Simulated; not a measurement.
# Formation energy of Zn_Sr in SrCl₂

Zn on a Sr site (Zn_Sr) in SrCl₂ (Fm3̄m), in a supercell of 54 atoms. The energies are PBEsol results of an electronic-structure code. Formation energies are given with chemical potentials of the pure elements. For Sr that is the Sr-rich limit. Other conditions shift all charge states alike, by an amount that depends on the compounds of Zn too. Each straight piece belongs to one charge state, whose charge is the slope; dots mark the transition levels.

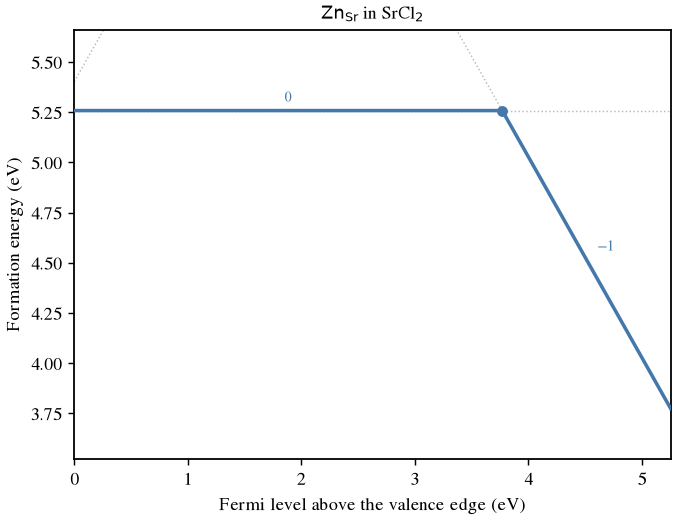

From the valence edge to the conduction edge the lowest charge state goes 0 → −1. The transition level is ε(0/−1) = 3.77 eV above the valence edge. ε(+1/0) lies less than 0.2 eV outside the gap, too little to rule it out inside.

Charge states from +1 to −1 were run. Charged states carry corrections for the periodic images and the potential's zero, of up to 0.35 eV. The gap of 5.25 eV is that of PBEsol, which is as a rule too small; with a hybrid functional levels can move by an eV or more too. Zn is taken from the pure element. If one of its compounds is more stable under these conditions, the defect costs more, by the same amount in every charge state.

Unless a measurement is named, the values are calculated.

Wall times in the study that this comes from, which may hold more runs than are used here, all on 4 threads of Arm Neoverse N1, shared host:

| run | level | formula | atoms | charge | k-mesh | cutoff | runs | wall time |
| --- | --- | --- | --- | --- | --- | --- | --- | --- |
| relaxation of atoms | PBEsol, spin-polarised | Sr17ZnCl36 | 54 | -1 | 1×1×1 | 420 eV | 1 | 16 min |
| relaxation of atoms | PBEsol | Sr17ZnCl36 | 54 | 0 | 1×1×1 | 420 eV | 1 | 4.7 min |
| relaxation of atoms | PBEsol, spin-polarised | Sr17ZnCl36 | 54 | +1 | 1×1×1 | 420 eV | 1 | 27 min |
| relaxation of atoms | PBEsol | SrCl2 | 27 | 0 | 2×1×1 | 420 eV | 1 | 13 s |
| SCF and bands | PBEsol | SrCl2 | 3 | 0 | 7×7×7 | 420 eV | 2 | 2.3 s each |
| SCF and fields at the nuclei, from a saved state | PBEsol, spin-polarised | Sr17ZnCl36 | 54 | -1 | 2×2×2 | 420 eV | 1 | 7.8 min |
| SCF, from a saved state | PBEsol | Sr17ZnCl36 | 54 | 0 | 2×2×2 | 420 eV | 3 | 3.2 to 3.4 min each |
| SCF and fields at the nuclei, from a saved state | PBEsol, spin-polarised | Sr17ZnCl36 | 54 | +1 | 2×2×2 | 420 eV | 1 | 6.2 min |
| SCF | PBEsol | SrCl2 | 27 | 0 | 4×2×2 | 420 eV | 1 | 28 s |
| place-levels (post-processing) | PBEsol | Sr17ZnCl36 | 54 | 0 | – | – | 1 | 0.54 s |

Each time is that of one step. Some steps read the files of earlier runs, which need not all be listed here.
